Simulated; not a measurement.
Run report: LaYCr4Si4C2, geometry relaxation (part 1 of 3)

- system: LaYCr4Si4C2 (24 atoms in the cell)
- method: DFT PBEsol, scalar-relativistic, plane waves, PAW, no spin polarisation

The structure derives from a Materials Project entry. It belongs to a series of runs on one base structure; here: 2 La, 2 Y on the 4 sites of La, cell and atoms relaxed. Figures and captions count atoms from 1; the log counts them from 0 in places.

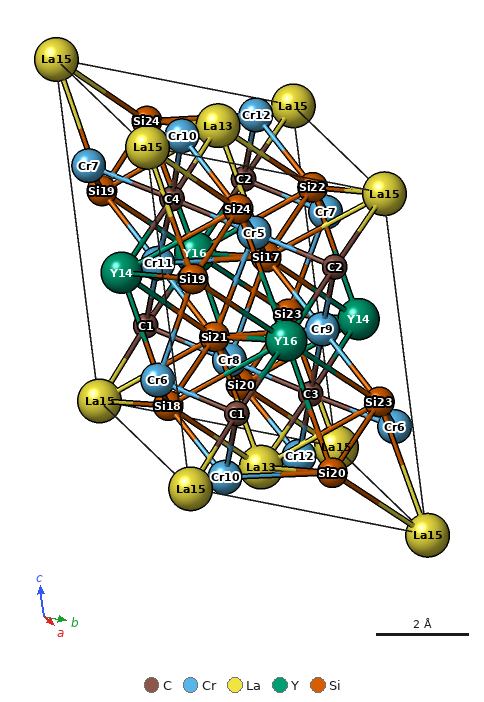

Figure 1. The structure as given in the input (ball-and-stick view of the cell of the calculation, seen slightly off an axis; atoms are numbered from 1 in the order of the input). An atom can appear more than once, as a periodic image.

## Input file
```yaml
crystal:
  lattice:
    - [3.941786368, 3.941786368, -5.2798789602]
    - [-3.941786368, 3.941786368, 5.2798789602]
    - [3.941786368, -3.941786368, 5.2798789602]
  atoms:
    - { symbol: C, position: [-0.0034259107, 0.2466140523, 0.2507630432] }
    - { symbol: C, position: [-0.00036685, 0.7490887125, 0.749309876] }
    - { symbol: C, position: [0.5002370227, 0.7488402879, 0.2488838682] }
    - { symbol: C, position: [0.5043969048, 0.2538291633, 0.7545405255] }
    - { symbol: Cr, position: [0.7521969871, 0.5049890385, 0.752348225] }
    - { symbol: Cr, position: [0.7548233996, 0.006029033, 0.2537382129] }
    - { symbol: Cr, position: [0.2497995621, -0.0005634127, 0.7507905328] }
    - { symbol: Cr, position: [0.2533751517, 0.5012246267, 0.2508879666] }
    - { symbol: Cr, position: [0.748297066, 0.7492651836, 0.5027813763] }
    - { symbol: Cr, position: [0.7449274029, 0.2474869366, -0.000188922] }
    - { symbol: Cr, position: [0.2472357856, 0.2463529792, 0.4980573355] }
    - { symbol: Cr, position: [0.2497336871, 0.7505324493, 0.001565924] }
    - { symbol: La, position: [0.4920112384, 0.4974284145, -0.001917858] }
    - { symbol: "Y", position: [0.4999925892, -0.0029229503, 0.5015565651] }
    - { symbol: La, position: [0.0024192219, 0.0035023593, -0.0011915253] }
    - { symbol: "Y", position: [-0.0005510932, 0.49954, 0.4996522996] }
    - { symbol: Si, position: [0.5021545421, 0.63049898, 0.6337133901] }
    - { symbol: Si, position: [0.5004288078, 0.1254447582, 0.1298906922] }
    - { symbol: Si, position: [0.0004064942, 0.1293003704, 0.6303723534] }
    - { symbol: Si, position: [-0.003413372, 0.6273635249, 0.1292314286] }
    - { symbol: Si, position: [0.4948271597, 0.3658552888, 0.362489225] }
    - { symbol: Si, position: [0.5058387511, 0.8683079201, 0.8715286653] }
    - { symbol: Si, position: [0.000822702, 0.8685798857, 0.3706838119] }
    - { symbol: Si, position: [-0.009438428, 0.3658007294, 0.8646896707] }
basis:
  ecutwfc: 420
kpoints:
  mp_grid: { grid: [4, 4, 4] }
hamiltonian:
  xc: pbesol
scf:
  occupations: { method: gaussian, width: 0.05 }
output:
  forces: true
  stress: true
  eigenvalues: true
  write_density: true
  write_potential: true
  elf: true
  volumetric_format: npy
relax:
  adjacent_minimum: "off"
  f_tol: 0.03
  max_steps: 45
  cell: { stress_tol: 0.2 }
```

Hardware: 8 threads of Arm Neoverse V2, 24 GiB of memory available, shared host.

Run as:
```bash
dft run input.yaml --threads 8 --pin off --max-ram 14336MiB --backend cpu --events-out ev --progress --plain --runs-dir out
```

## Output
```
Engine: dft, aarch64-unknown-linux-gnu
Pseudopotentials: kind: paw
Pseudopotential: C, paw, valence charge 4, recommended cutoff 420 eV (normal), C.paw
Pseudopotential: Cr, paw, valence charge 14, recommended cutoff 420 eV (normal), Cr.paw
Pseudopotential: La, paw, valence charge 11, recommended cutoff 420 eV (normal), La.paw
Pseudopotential: Y, paw, valence charge 11, recommended cutoff 420 eV (normal), Y.paw
Pseudopotential: Si, paw, valence charge 4, recommended cutoff 420 eV (normal), Si.paw
Functional definition: PBEsol
  exchange = pbesol_x
  correlation = pbesol_c
Crystal: 24 atoms, lattice volume = 328.148 Å³
Basis set: ecut = 420 eV, 6421 PW (Γ), exchange–correlation on 108×108×108 points (8 copies of the dense FFT grid, shifted against one another)
Bands: 126, of which v1, the nominal top of the filled ones, is band 102 counted from 1 (101 counted from 0)
Symmetry: 1 space group operations
Space group: P1 (ITA 1), of the structure as read, at distance tolerance 6.9e-5 Å
k-points: 36 of 64 (time reversal used)
Non-local potential: C, projectors of the file, l = 0: 2, l = 1: 2, l = 2: 1
Non-local potential: Cr, projectors of the file, l = 0: 3, l = 1: 2, l = 2: 3, l = 3: 1
Non-local potential: La, projectors of the file, l = 0: 3, l = 1: 2, l = 2: 2, l = 3: 3
Non-local potential: Y, projectors of the file, l = 0: 3, l = 1: 2, l = 2: 2, l = 3: 1
Non-local potential: Si, projectors of the file, l = 0: 2, l = 1: 2, l = 2: 2
PAW form: soft (Blöchl's): semilocal exchange-correlation on the pseudo side does not see the compensation charge
PAW frozen core: C, regenerated for the run's functional, and the local potential with it (the file was generated under x = pbe(κ = 0.804, μ = 0.2195149727645171), c = pbe(β = 0.06672455060314922))
PAW frozen core: Cr, regenerated for the run's functional, and the local potential with it (the file was generated under x = pbe(κ = 0.804, μ = 0.2195149727645171), c = pbe(β = 0.06672455060314922))
PAW frozen core: La, regenerated for the run's functional, and the local potential with it (the file was generated under x = pbe(κ = 0.804, μ = 0.2195149727645171), c = pbe(β = 0.06672455060314922))
PAW frozen core: Y, regenerated for the run's functional, and the local potential with it (the file was generated under x = pbe(κ = 0.804, μ = 0.2195149727645171), c = pbe(β = 0.06672455060314922))
PAW frozen core: Si, regenerated for the run's functional, and the local potential with it (the file was generated under x = pbe(κ = 0.804, μ = 0.2195149727645171), c = pbe(β = 0.06672455060314922))
PAW one-centre angular grid: C, 110 points (default); XC on 64 Gauss nodes
PAW one-centre angular grid: Cr, 590 points (default); XC on 64 Gauss nodes
PAW one-centre angular grid: La, 590 points (default); XC on 64 Gauss nodes
PAW one-centre angular grid: Y, 590 points (default); XC on 64 Gauss nodes
PAW one-centre angular grid: Si, 110 points (default); XC on 64 Gauss nodes
Initial density: superposition of atomic densities (neutral atoms: chi_scale 0, normalization atom), corrected by the library's trained network
Initial wavefunctions: pseudopotential atomic-orbital guess
Functional: x = pbesol(κ = 0.804, μ = 0.12345679012345678), c = pbesol(β = 0.046)
SCF iter   1: F=—  HF=-52677.086650 eV  |F-HF|=—  |Δ(HF+E_count)|=         —  Δρ=1.03e-2  dr2=4.00e-1  ethr=1.77e-3  ⟨swp⟩=6.2  Hψ=17426  notcnv=0  defer=51
preconditioner: auto → Kerker (q_TF=auto, 2.520 Å⁻¹)  [metal: Δε(μ)=0.003 eV  Ē_g=8.310 eV  σ=0.050 eV  W_gap=0.03  n_scr=80 (ndim 8)  ℏωp=23.6 eV  f_vac=0.000  D(μ)=19.19/eV (n_scr^D=172)]
SCF iter   2: F=—  HF=-52677.026157 eV  |F-HF|=—  |Δ(HF+E_count)|=   6.05e-2  Δρ=3.63e-3  dr2=6.41e-2  ethr=1.96e-4  ⟨swp⟩=2.2  Hψ=6450  notcnv=0  defer=536
SCF iter   3: F=—  HF=-52677.016289 eV  |F-HF|=—  |Δ(HF+E_count)|=   9.87e-3  Δρ=9.26e-4  dr2=4.55e-3  ethr=3.14e-5  ⟨swp⟩=2.0  Hψ=7594  notcnv=0  defer=536
SCF iter   4: F=—  HF=-52677.015395 eV  |F-HF|=—  |Δ(HF+E_count)|=   8.94e-4  Δρ=2.70e-4  dr2=3.82e-4  ethr=2.23e-6  ⟨swp⟩=2.0  Hψ=5803  notcnv=0  defer=536
SCF iter   5: F=—  HF=-52677.015324 eV  |F-HF|=—  |Δ(HF+E_count)|=   7.03e-5  Δρ=6.56e-5  dr2=1.90e-5  ethr=1.87e-7  ⟨swp⟩=2.0  Hψ=5838  notcnv=0  defer=536
SCF iter   6: F=—  HF=-52677.015174 eV  |F-HF|=—  |Δ(HF+E_count)|=   1.51e-4  Δρ=3.15e-5  dr2=4.33e-6  ethr=9.34e-9  ⟨swp⟩=2.0  Hψ=7565  notcnv=0  defer=536
SCF iter   7: F=—  HF=-52677.015174 eV  |F-HF|=—  |Δ(HF+E_count)|=   3.00e-7  Δρ=8.93e-6  dr2=3.58e-7  ethr=2.12e-9  ⟨swp⟩=2.0  Hψ=4995  notcnv=0  defer=536
SCF iter   8: F=-52677.015174 eV  HF=-52677.015174 eV  |F-HF|=1.36e-8  |Δ(HF+E_count)|=   4.78e-8  Δρ=1.87e-6  dr2=1.60e-8  ethr=4.90e-11  ⟨swp⟩=17.5  Hψ=33746  notcnv=0
SCF 1 converged in 8 iterations: F = -52677.015174 eV  dr2 = 1.60e-8
  greatest PAW one-centre occupation: 1.000 electrons in one spin orbital (limit 2), on the Cr atom at site 5 (counted from 0), in its partial waves of l = 0
relax step   1: F+E_penalty+E_count = -52677.01517352 eV  Δ(F+E_penalty+E_count) = +0.000e0 eV  max|allowed force component| = 9.114e-1 eV/Å  Δτ_max = 0.0000 Å  P = +0.722 GPa  Ω = 328.148 Å³  (8 SCF iters, dr2 threshold 1.00e-7 eV, accepted)
Crystal: 24 atoms, lattice volume = 327.622 Å³
Basis set: ecut = 420 eV, 6419 PW (Γ), exchange–correlation on 108×108×108 points (8 copies of the dense FFT grid, shifted against one another)
Initial density: handed on by an earlier stage of this run
Initial wavefunctions: those handed on with the density
iter 1 solved again at ethr=1.74e-3 eV; its pass at ethr=3.10e-3 eV (dr2=3.54e0 eV) is discarded
SCF iter   1: F=—  HF=-52677.399121 eV  |F-HF|=—  |Δ(HF+E_count)|=         —  Δρ=1.87e-2  dr2=3.65e0  ethr=1.74e-3  ⟨swp⟩=2.1  Hψ=19721  notcnv=0  defer=1
preconditioner: auto → Kerker (q_TF=auto, 2.521 Å⁻¹)  [metal: Δε(μ)=0.005 eV  Ē_g=8.285 eV  σ=0.050 eV  W_gap=0.06  n_scr=84 (ndim 8)  ℏωp=23.6 eV  f_vac=0.000  D(μ)=19.16/eV (n_scr^D=172)]
SCF iter   2: F=—  HF=-52677.135414 eV  |F-HF|=—  |Δ(HF+E_count)|=   2.64e-1  Δρ=8.34e-3  dr2=1.12e0  ethr=1.74e-3  ⟨swp⟩=1.2  Hψ=4569  notcnv=0  defer=2
SCF iter   3: F=—  HF=-52676.971561 eV  |F-HF|=—  |Δ(HF+E_count)|=   1.64e-1  Δρ=2.47e-3  dr2=7.61e-2  ethr=5.49e-4  ⟨swp⟩=3.8  Hψ=7250  notcnv=0  defer=15
SCF iter   4: F=—  HF=-52676.960503 eV  |F-HF|=—  |Δ(HF+E_count)|=   1.11e-2  Δρ=1.13e-3  dr2=5.86e-3  ethr=3.73e-5  ⟨swp⟩=2.1  Hψ=6984  notcnv=0  defer=35
SCF iter   5: F=—  HF=-52676.959876 eV  |F-HF|=—  |Δ(HF+E_count)|=   6.28e-4  Δρ=2.77e-4  dr2=2.84e-4  ethr=2.87e-6  ⟨swp⟩=2.0  Hψ=6734  notcnv=0  defer=35
SCF iter   6: F=—  HF=-52676.959666 eV  |F-HF|=—  |Δ(HF+E_count)|=   2.09e-4  Δρ=9.92e-5  dr2=3.92e-5  ethr=1.39e-7  ⟨swp⟩=2.0  Hψ=6665  notcnv=0  defer=35
SCF iter   7: F=—  HF=-52676.959661 eV  |F-HF|=—  |Δ(HF+E_count)|=   5.92e-6  Δρ=3.69e-5  dr2=5.83e-6  ethr=1.92e-8  ⟨swp⟩=2.0  Hψ=6918  notcnv=0  defer=35
SCF iter   8: F=-52676.959659 eV  HF=-52676.959660 eV  |F-HF|=4.82e-7  |Δ(HF+E_count)|=   6.65e-7  Δρ=1.16e-5  dr2=5.83e-7  ethr=1.18e-9  ⟨swp⟩=15.9  Hψ=44715  notcnv=0
SCF 2 converged in 8 iterations: F = -52676.959659 eV  dr2 = 5.83e-7
  Residual-converged pass: ⟨swp⟩=1.1  Hψ=4682  notcnv=0  max |occ|·‖R‖ = 7.0e-9 eV (tolerance 1.0e-8 eV)  dr2=5.83e-7  dr2_onsite=9.56e-8  max |Δocc| = 8.5e-11
relax step   2: F+E_penalty+E_count = -52676.95965939 eV  Δ(F+E_penalty+E_count) = +5.551e-2 eV  max|allowed force component| = 1.484e0 eV/Å  Δτ_max = 0.1951 Å  P = +0.820 GPa  Ω = 327.622 Å³  energy of the carried Pulay correction = +3.480e-4 eV  (8 SCF iters, dr2 threshold 2.40e-6 eV, rejected (line search))
Crystal: 24 atoms, lattice volume = 328.195 Å³
Basis set: ecut = 420 eV, 6437 PW (Γ), exchange–correlation on 108×108×108 points (8 copies of the dense FFT grid, shifted against one another)
iter 1 solved again at ethr=1.37e-3 eV; its pass at ethr=3.10e-3 eV (dr2=2.79e0 eV) is discarded
SCF iter   1: F=—  HF=-52677.586804 eV  |F-HF|=—  |Δ(HF+E_count)|=         —  Δρ=1.67e-2  dr2=2.77e0  ethr=1.37e-3  ⟨swp⟩=2.1  Hψ=18992  notcnv=0
preconditioner: auto → Kerker (q_TF=auto, 2.520 Å⁻¹)  [metal: Δε(μ)=0.021 eV  Ē_g=8.262 eV  σ=0.050 eV  W_gap=0.23  n_scr=76 (ndim 8)  ℏωp=23.5 eV  f_vac=0.000  D(μ)=19.43/eV (n_scr^D=172)]
SCF iter   2: F=—  HF=-52677.409728 eV  |F-HF|=—  |Δ(HF+E_count)|=   1.77e-1  Δρ=7.26e-3  dr2=8.18e-1  ethr=1.36e-3  ⟨swp⟩=1.4  Hψ=4588  notcnv=0
SCF iter   3: F=—  HF=-52677.298781 eV  |F-HF|=—  |Δ(HF+E_count)|=   1.11e-1  Δρ=2.34e-3  dr2=6.40e-2  ethr=4.01e-4  ⟨swp⟩=3.8  Hψ=6849  notcnv=0  defer=3
SCF iter   4: F=—  HF=-52677.290899 eV  |F-HF|=—  |Δ(HF+E_count)|=   7.88e-3  Δρ=9.44e-4  dr2=3.71e-3  ethr=3.14e-5  ⟨swp⟩=2.1  Hψ=6290  notcnv=0  defer=7
SCF iter   5: F=—  HF=-52677.290586 eV  |F-HF|=—  |Δ(HF+E_count)|=   3.12e-4  Δρ=1.98e-4  dr2=1.49e-4  ethr=1.82e-6  ⟨swp⟩=2.0  Hψ=6570  notcnv=0  defer=7
SCF iter   6: F=—  HF=-52677.290556 eV  |F-HF|=—  |Δ(HF+E_count)|=   3.09e-5  Δρ=7.77e-5  dr2=2.43e-5  ethr=7.30e-8  ⟨swp⟩=2.0  Hψ=6905  notcnv=0  defer=7
SCF iter   7: F=—  HF=-52677.290569 eV  |F-HF|=—  |Δ(HF+E_count)|=   1.30e-5  Δρ=2.66e-5  dr2=2.75e-6  ethr=1.19e-8  ⟨swp⟩=2.0  Hψ=6833  notcnv=0  defer=7
SCF iter   8: F=—  HF=-52677.290423 eV  |F-HF|=—  |Δ(HF+E_count)|=   1.46e-4  Δρ=8.44e-6  dr2=2.93e-7  ethr=1.35e-9  ⟨swp⟩=2.0  Hψ=7811  notcnv=0  defer=7
SCF iter   9: F=—  HF=-52677.290423 eV  |F-HF|=—  |Δ(HF+E_count)|=   3.43e-8  Δρ=2.71e-6  dr2=2.64e-8  ethr=1.43e-10  ⟨swp⟩=2.0  Hψ=6867  notcnv=0  defer=7
SCF iter  10: F=-52677.290423 eV  HF=-52677.290423 eV  |F-HF|=2.87e-9  |Δ(HF+E_count)|=   3.48e-9  Δρ=9.20e-7  dr2=3.17e-9  ethr=1.88e-12  ⟨swp⟩=13.4  Hψ=33314  notcnv=0
SCF 3 converged in 10 iterations: F = -52677.290423 eV  dr2 = 3.17e-9
relax step   3: F+E_penalty+E_count = -52677.29042266 eV  Δ(F+E_penalty+E_count) = -2.752e-1 eV  max|allowed force component| = 2.392e-2 eV/Å  Δτ_max = 0.0671 Å  P = -0.145 GPa  Ω = 328.195 Å³  energy of the carried Pulay correction = -3.117e-5 eV  (10 SCF iters, accepted)
Crystal: 24 atoms, lattice volume = 327.886 Å³
Basis set: ecut = 420 eV, 6433 PW (Γ), exchange–correlation on 108×108×108 points (8 copies of the dense FFT grid, shifted against one another)
iter 1 solved again at ethr=7.59e-7 eV; its pass at ethr=3.10e-3 eV (dr2=1.55e-3 eV) is discarded
SCF iter   1: F=—  HF=-52677.291755 eV  |F-HF|=—  |Δ(HF+E_count)|=         —  Δρ=6.72e-4  dr2=1.58e-3  ethr=7.59e-7  ⟨swp⟩=2.0  Hψ=17497  notcnv=0
preconditioner: auto → Kerker (q_TF=auto, 2.521 Å⁻¹)  [metal: Δε(μ)=0.002 eV  Ē_g=8.255 eV  σ=0.050 eV  W_gap=0.03  n_scr=80 (ndim 8)  ℏωp=23.6 eV  f_vac=0.000  D(μ)=18.63/eV (n_scr^D=172)]
SCF iter   2: F=—  HF=-52677.291587 eV  |F-HF|=—  |Δ(HF+E_count)|=   1.69e-4  Δρ=2.88e-4  dr2=2.62e-4  ethr=7.59e-7  ⟨swp⟩=1.0  Hψ=4537  notcnv=0
SCF iter   3: F=—  HF=-52677.291410 eV  |F-HF|=—  |Δ(HF+E_count)|=   1.76e-4  Δρ=6.43e-5  dr2=1.66e-5  ethr=1.28e-7  ⟨swp⟩=2.4  Hψ=7801  notcnv=0
SCF iter   4: F=—  HF=-52677.291408 eV  |F-HF|=—  |Δ(HF+E_count)|=   2.21e-6  Δρ=1.77e-5  dr2=1.21e-6  ethr=8.15e-9  ⟨swp⟩=2.2  Hψ=6619  notcnv=0
iter 5 did not close the SCF: its close was put off for the readings that it lacked (scf_convergence_deferred on its scf_iter line)
SCF iter   5: F=-52677.291408 eV  HF=-52677.291408 eV  |F-HF|=8.50e-8  |Δ(HF+E_count)|=   1.97e-7  Δρ=5.10e-6  dr2=1.14e-7  ethr=5.91e-10  ⟨swp⟩=2.1  Hψ=7595  notcnv=0
SCF iter   6: F=-52677.291408 eV  HF=-52677.291408 eV  |F-HF|=9.56e-9  |Δ(HF+E_count)|=   1.90e-8  Δρ=1.85e-6  dr2=1.31e-8  ethr=5.57e-11  ⟨swp⟩=12.9  Hψ=37127  notcnv=0
SCF 4 converged in 6 iterations: F = -52677.291408 eV  dr2 = 1.31e-8
  greatest PAW one-centre occupation: 1.000 electrons in one spin orbital (limit 2), on the Cr atom at site 4 (counted from 0), in its partial waves of l = 0
relax step   4: F+E_penalty+E_count = -52677.29140770 eV  Δ(F+E_penalty+E_count) = -9.850e-4 eV  max|allowed force component| = 4.681e-3 eV/Å  Δτ_max = 0.0047 Å  P = +0.006 GPa  Ω = 327.886 Å³  energy of the carried Pulay correction = +1.736e-4 eV  (6 SCF iters, dr2 threshold 3.39e-7 eV, accepted)
Initial wavefunctions: pseudopotential atomic-orbital guess (no wavefunctions were taken with the density)
iter 1 solved again at ethr=1.82e-6 eV; its pass at ethr=3.10e-3 eV (dr2=3.72e-3 eV) is discarded
```

Run time: the PBEsol cell relaxation behind this (24 atoms in its input) took 2.8 min of wall time on 8 threads of Arm Neoverse V2. The machine was shared, and the program was a development build.
